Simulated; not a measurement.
Molecular dynamics, with input and output: C2H6Cl2Se2Ti (part 1 of 2)

System: C2H6Cl2Se2Ti, SMILES C[Se][Ti]([Cl])([Cl])[Se]C.
Method: RKS BLYP-d3bjatm/6-31G*.

The geometry comes from this level: PBE0-D4/def2-TZVP.

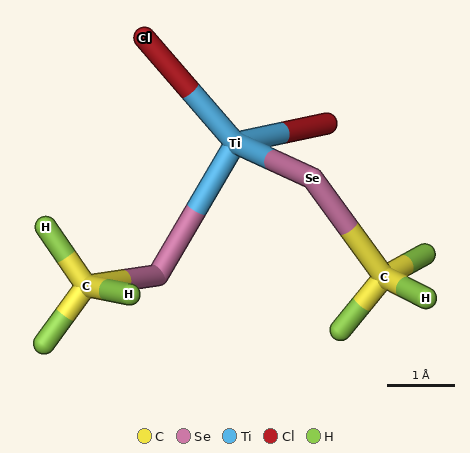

The structure as given in the input (stick view, seen at a tilt). Sticks mark near contacts.

## Input
```yaml
crystal:
  periodic: [false, false, false]
  atoms:
    - {symbol: C, position_ang: [0.077517, -2.396825, 0.043740]}
    - {symbol: Se, position_ang: [-0.003973, -1.168475, -1.483530]}
    - {symbol: Ti, position_ang: [-1.452193, 0.479613, -0.548229]}
    - {symbol: Cl, position_ang: [-3.271494, -0.425795, 0.248650]}
    - {symbol: Cl, position_ang: [-1.576551, 2.030147, -2.079568]}
    - {symbol: Se, position_ang: [-0.279793, 1.257892, 1.377400]}
    - {symbol: C, position_ang: [1.340399, 1.922132, 0.493187]}
    - {symbol: H, position_ang: [0.533017, -1.886415, 0.889832]}
    - {symbol: H, position_ang: [0.687364, -3.242614, -0.268788]}
    - {symbol: H, position_ang: [-0.924502, -2.733517, 0.298833]}
    - {symbol: H, position_ang: [1.074864, 2.680362, -0.239649]}
    - {symbol: H, position_ang: [1.964112, 2.357596, 1.271836]}
    - {symbol: H, position_ang: [1.851535, 1.091299, 0.011185]}
basis:
  gaussian: {orbitals: "6-31G*"}
hamiltonian: {xc: {name: BLYP}, dispersion: d3bjatm}
md: {timestep: 0.5 fs, n_steps: 50, ensemble: nvt_nose_hoover, temperature: 500, initial_velocities: maxwell_boltzmann, seed: 988}
```

Run on 4 CPU threads, shared host.

Run as:
```bash
dft run in.yaml --threads 4 --pin off --events-out ev --progress --plain --max-ram 66560MiB --backend cuda --devices 0, --max-vram 37GiB
```

## Output
```
Functional definition: BLYP
  name "BLYP"
  cite "Becke, Phys. Rev. A 38, 3098 (1988) doi:10.1103/PhysRevA.38.3098"
  cite "Lee, Yang & Parr, Phys. Rev. B 37, 785 (1988) doi:10.1103/PhysRevB.37.785"
  parameter beta = 0.0042
  parameter a = 0.04918
  parameter b = 0.132
  parameter c = 0.2533
  parameter d = 0.349
  exchange = b88_x(beta = beta)
  correlation = lyp_c(a = a, b = b, c = c, d = d)
2198 factors; their error is unknown
mean field evaluation 1: about -181011.1891 eV, gradient 6.4e1 eV
mean field evaluation 2: about -180992.9083 eV, gradient 9.9e1 eV
mean field evaluation 4: about -181014.0524 eV, gradient 6.0e1 eV
mean field evaluation 8: about -181020.9058 eV, gradient 2.0e0 eV
mean field evaluation 16: about -181020.7783 eV, gradient 2.3e-2 eV
mean field -181020.77827729 eV, -6652.3909014001 hartree, gradient 4.9e-5 eV, S^2 0.000000; 0 other end points of the search recorded, 0 dependent functions left out
the calculation of the forces begins
reference -181020.77872231 eV, -6652.3909177542 hartree; 71, 71 occupied and 115, 115 virtual orbitals, 2198 factors
md step     0: t =     0.00 fs  T =   500.0 K  F+E_penalty+E_count = -181022.01261741 eV  E_kin = 0.710930 eV  conserved = -181021.30168742 eV  (34 SCF iters)
these checks for a lower state are left out or cut short: starts, cluster_reference, orbital_swaps, neighbouring_geometries, increment
2198 factors; their error is unknown
mean field -181020.77912900 eV, -6652.3909326997 hartree, gradient 1.8e-5 eV, S^2 0.000000; 0 other end points of the search recorded, 0 dependent functions left out
the calculation of the forces begins
reference -181020.77957431 eV, -6652.3909490644 hartree; 71, 71 occupied and 115, 115 virtual orbitals, 2198 factors
md step     1: t =     0.50 fs  T =   500.1 K  F+E_penalty+E_count = -181022.01270609 eV  E_kin = 0.711049 eV  conserved = -181021.30165745 eV  (37 SCF iters, 3 dispersion substeps)
[... from here on the SCF iterations and repeated set-up lines of each step are left out, up to the last step ...]
md step     2: t =     1.00 fs  T =   484.0 K  F+E_penalty+E_count = -181021.98938240 eV  E_kin = 0.688115 eV  conserved = -181021.30126801 eV  (35 SCF iters, 3 dispersion substeps)
md step     3: t =     1.50 fs  T =   455.6 K  F+E_penalty+E_count = -181021.94847722 eV  E_kin = 0.647794 eV  conserved = -181021.30068456 eV  (35 SCF iters, 3 dispersion substeps)
md step     4: t =     2.00 fs  T =   421.2 K  F+E_penalty+E_count = -181021.89899191 eV  E_kin = 0.598917 eV  conserved = -181021.30008049 eV  (36 SCF iters, 3 dispersion substeps)
md step     5: t =     2.50 fs  T =   387.4 K  F+E_penalty+E_count = -181021.85040724 eV  E_kin = 0.550836 eV  conserved = -181021.29958454 eV  (36 SCF iters, 3 dispersion substeps)
md step     6: t =     3.00 fs  T =   359.6 K  F+E_penalty+E_count = -181021.81059516 eV  E_kin = 0.511352 eV  conserved = -181021.29926978 eV  (36 SCF iters, 3 dispersion substeps)
md step     7: t =     3.50 fs  T =   341.4 K  F+E_penalty+E_count = -181021.78458006 eV  E_kin = 0.485461 eV  conserved = -181021.29916616 eV  (36 SCF iters, 3 dispersion substeps)
md step     8: t =     4.00 fs  T =   334.0 K  F+E_penalty+E_count = -181021.77403644 eV  E_kin = 0.474841 eV  conserved = -181021.29926897 eV  (36 SCF iters, 3 dispersion substeps)
md step     9: t =     4.50 fs  T =   336.1 K  F+E_penalty+E_count = -181021.77732968 eV  E_kin = 0.477883 eV  conserved = -181021.29955438 eV  (37 SCF iters, 3 dispersion substeps)
md step    10: t =     5.00 fs  T =   344.7 K  F+E_penalty+E_count = -181021.78994120 eV  E_kin = 0.490117 eV  conserved = -181021.29997402 eV  (37 SCF iters, 3 dispersion substeps)
md step    11: t =     5.50 fs  T =   355.2 K  F+E_penalty+E_count = -181021.80532148 eV  E_kin = 0.505080 eV  conserved = -181021.30044278 eV  (37 SCF iters, 3 dispersion substeps)
md step    12: t =     6.00 fs  T =   362.7 K  F+E_penalty+E_count = -181021.81631211 eV  E_kin = 0.515741 eV  conserved = -181021.30083323 eV  (37 SCF iters, 3 dispersion substeps)
md step    13: t =     6.50 fs  T =   363.3 K  F+E_penalty+E_count = -181021.81718934 eV  E_kin = 0.516525 eV  conserved = -181021.30099376 eV  (37 SCF iters, 3 dispersion substeps)
md step    14: t =     7.00 fs  T =   355.6 K  F+E_penalty+E_count = -181021.80600981 eV  E_kin = 0.505615 eV  conserved = -181021.30079963 eV  (36 SCF iters, 3 dispersion substeps)
md step    15: t =     7.50 fs  T =   342.2 K  F+E_penalty+E_count = -181021.78638037 eV  E_kin = 0.486619 eV  conserved = -181021.30024486 eV  (36 SCF iters, 3 dispersion substeps)
md step    16: t =     8.00 fs  T =   329.4 K  F+E_penalty+E_count = -181021.76732138 eV  E_kin = 0.468372 eV  conserved = -181021.29951762 eV  (37 SCF iters, 3 dispersion substeps)
md step    17: t =     8.50 fs  T =   324.9 K  F+E_penalty+E_count = -181021.76026135 eV  E_kin = 0.461962 eV  conserved = -181021.29895707 eV  (37 SCF iters, 3 dispersion substeps)
md step    18: t =     9.00 fs  T =   334.6 K  F+E_penalty+E_count = -181021.77383751 eV  E_kin = 0.475710 eV  conserved = -181021.29888378 eV  (57 SCF iters, 3 dispersion substeps)
md step    19: t =     9.50 fs  T =   359.1 K  F+E_penalty+E_count = -181021.80911885 eV  E_kin = 0.510603 eV  conserved = -181021.29938418 eV  (37 SCF iters, 3 dispersion substeps)
md step    20: t =    10.00 fs  T =   393.2 K  F+E_penalty+E_count = -181021.85834395 eV  E_kin = 0.559097 eV  conserved = -181021.30024439 eV  (37 SCF iters, 3 dispersion substeps)
md step    21: t =    10.50 fs  T =   427.7 K  F+E_penalty+E_count = -181021.90813091 eV  E_kin = 0.608186 eV  conserved = -181021.30108927 eV  (36 SCF iters, 3 dispersion substeps)
md step    22: t =    11.00 fs  T =   453.5 K  F+E_penalty+E_count = -181021.94513107 eV  E_kin = 0.644833 eV  conserved = -181021.30160574 eV  (37 SCF iters, 3 dispersion substeps)
md step    23: t =    11.50 fs  T =   464.7 K  F+E_penalty+E_count = -181021.96086558 eV  E_kin = 0.660669 eV  conserved = -181021.30167653 eV  (37 SCF iters, 3 dispersion substeps)
md step    24: t =    12.00 fs  T =   459.9 K  F+E_penalty+E_count = -181021.95369404 eV  E_kin = 0.653980 eV  conserved = -181021.30137068 eV  (37 SCF iters, 3 dispersion substeps)
md step    25: t =    12.50 fs  T =   442.3 K  F+E_penalty+E_count = -181021.92792646 eV  E_kin = 0.628903 eV  conserved = -181021.30085477 eV  (37 SCF iters, 3 dispersion substeps)
md step    26: t =    13.00 fs  T =   417.1 K  F+E_penalty+E_count = -181021.89135805 eV  E_kin = 0.593061 eV  conserved = -181021.30029797 eV  (36 SCF iters, 3 dispersion substeps)
md step    27: t =    13.50 fs  T =   390.3 K  F+E_penalty+E_count = -181021.85263152 eV  E_kin = 0.554973 eV  conserved = -181021.29982397 eV  (37 SCF iters, 3 dispersion substeps)
md step    28: t =    14.00 fs  T =   367.2 K  F+E_penalty+E_count = -181021.81923791 eV  E_kin = 0.522064 eV  conserved = -181021.29950012 eV  (37 SCF iters, 3 dispersion substeps)
md step    29: t =    14.50 fs  T =   351.3 K  F+E_penalty+E_count = -181021.79634446 eV  E_kin = 0.499473 eV  conserved = -181021.29935698 eV  (37 SCF iters, 3 dispersion substeps)
md step    30: t =    15.00 fs  T =   344.3 K  F+E_penalty+E_count = -181021.78623500 eV  E_kin = 0.489477 eV  conserved = -181021.29940505 eV  (37 SCF iters, 3 dispersion substeps)
md step    31: t =    15.50 fs  T =   345.5 K  F+E_penalty+E_count = -181021.78812247 eV  E_kin = 0.491296 eV  conserved = -181021.29964150 eV  (37 SCF iters, 3 dispersion substeps)
md step    32: t =    16.00 fs  T =   352.5 K  F+E_penalty+E_count = -181021.79824991 eV  E_kin = 0.501206 eV  conserved = -181021.30003703 eV  (37 SCF iters, 3 dispersion substeps)
md step    33: t =    16.50 fs  T =   360.9 K  F+E_penalty+E_count = -181021.81042800 eV  E_kin = 0.513090 eV  conserved = -181021.30052007 eV  (37 SCF iters, 3 dispersion substeps)
md step    34: t =    17.00 fs  T =   365.5 K  F+E_penalty+E_count = -181021.81725055 eV  E_kin = 0.519666 eV  conserved = -181021.30096616 eV  (37 SCF iters, 3 dispersion substeps)
md step    35: t =    17.50 fs  T =   361.9 K  F+E_penalty+E_count = -181021.81212690 eV  E_kin = 0.514510 eV  conserved = -181021.30120626 eV  (37 SCF iters, 3 dispersion substeps)
md step    36: t =    18.00 fs  T =   347.9 K  F+E_penalty+E_count = -181021.79189438 eV  E_kin = 0.494611 eV  conserved = -181021.30108272 eV  (36 SCF iters, 3 dispersion substeps)
md step    37: t =    18.50 fs  T =   325.3 K  F+E_penalty+E_count = -181021.75910906 eV  E_kin = 0.462563 eV  conserved = -181021.30055099 eV  (37 SCF iters, 3 dispersion substeps)
md step    38: t =    19.00 fs  T =   300.3 K  F+E_penalty+E_count = -181021.72252577 eV  E_kin = 0.426963 eV  conserved = -181021.29976803 eV  (36 SCF iters, 3 dispersion substeps)
md step    39: t =    19.50 fs  T =   281.2 K  F+E_penalty+E_count = -181021.69452114 eV  E_kin = 0.399841 eV  conserved = -181021.29907880 eV  (37 SCF iters, 3 dispersion substeps)
md step    40: t =    20.00 fs  T =   275.4 K  F+E_penalty+E_count = -181021.68580982 eV  E_kin = 0.391562 eV  conserved = -181021.29884140 eV  (37 SCF iters, 3 dispersion substeps)
md step    41: t =    20.50 fs  T =   285.3 K  F+E_penalty+E_count = -181021.70008417 eV  E_kin = 0.405690 eV  conserved = -181021.29919290 eV  (37 SCF iters, 3 dispersion substeps)
md step    42: t =    21.00 fs  T =   307.4 K  F+E_penalty+E_count = -181021.73198632 eV  E_kin = 0.437060 eV  conserved = -181021.29995090 eV  (37 SCF iters, 3 dispersion substeps)
md step    43: t =    21.50 fs  T =   333.6 K  F+E_penalty+E_count = -181021.76979901 eV  E_kin = 0.474330 eV  conserved = -181021.30074711 eV  (37 SCF iters, 3 dispersion substeps)
md step    44: t =    22.00 fs  T =   355.4 K  F+E_penalty+E_count = -181021.80096555 eV  E_kin = 0.505263 eV  conserved = -181021.30126085 eV  (37 SCF iters, 3 dispersion substeps)
md step    45: t =    22.50 fs  T =   366.8 K  F+E_penalty+E_count = -181021.81702832 eV  E_kin = 0.521523 eV  conserved = -181021.30136670 eV  (37 SCF iters, 3 dispersion substeps)
md step    46: t =    23.00 fs  T =   366.3 K  F+E_penalty+E_count = -181021.81572301 eV  E_kin = 0.520768 eV  conserved = -181021.30113043 eV  (37 SCF iters, 3 dispersion substeps)
md step    47: t =    23.50 fs  T =   355.8 K  F+E_penalty+E_count = -181021.80018195 eV  E_kin = 0.505965 eV  conserved = -181021.30070890 eV  (37 SCF iters, 3 dispersion substeps)
md step    48: t =    24.00 fs  T =   339.8 K  F+E_penalty+E_count = -181021.77663133 eV  E_kin = 0.483181 eV  conserved = -181021.30025458 eV  (37 SCF iters, 3 dispersion substeps)
md step    49: t =    24.50 fs  T =   323.0 K  F+E_penalty+E_count = -181021.75202659 eV  E_kin = 0.459267 eV  conserved = -181021.29986889 eV  (57 SCF iters, 3 dispersion substeps)
these checks for a lower state are left out or cut short: starts, cluster_reference, orbital_swaps, neighbouring_geometries, increment
2198 factors; their error is unknown
mean field -181020.55069134 eV, -6652.3825377704 hartree, gradient 2.4e-5 eV, S^2 0.000000; 0 other end points of the search recorded, 0 dependent functions left out
the calculation of the forces begins
reference -181020.55114576 eV, -6652.3825544703 hartree; 71, 71 occupied and 115, 115 virtual orbitals, 2198 factors
2198 factors; their error is unknown
mean field -181020.55069134 eV, -6652.3825377704 hartree, gradient 2.4e-5 eV, S^2 0.000000; 1 other end points of the search recorded, 0 dependent functions left out
the calculation of the forces begins
reference -181020.55114576 eV, -6652.3825544703 hartree; 71, 71 occupied and 115, 115 virtual orbitals, 2198 factors
md step    50: t =    25.00 fs  T =   309.6 K  F+E_penalty+E_count = -181021.73238052 eV  E_kin = 0.440184 eV  conserved = -181021.29960628 eV  (57 SCF iters, 3 dispersion substeps)
```

The run behind this (13 atoms in its input) took 63 s of wall time on one NVIDIA H100 GPU, with 4 threads of AMD EPYC 7R13. The machine and GPU were shared, and the program was a development build.
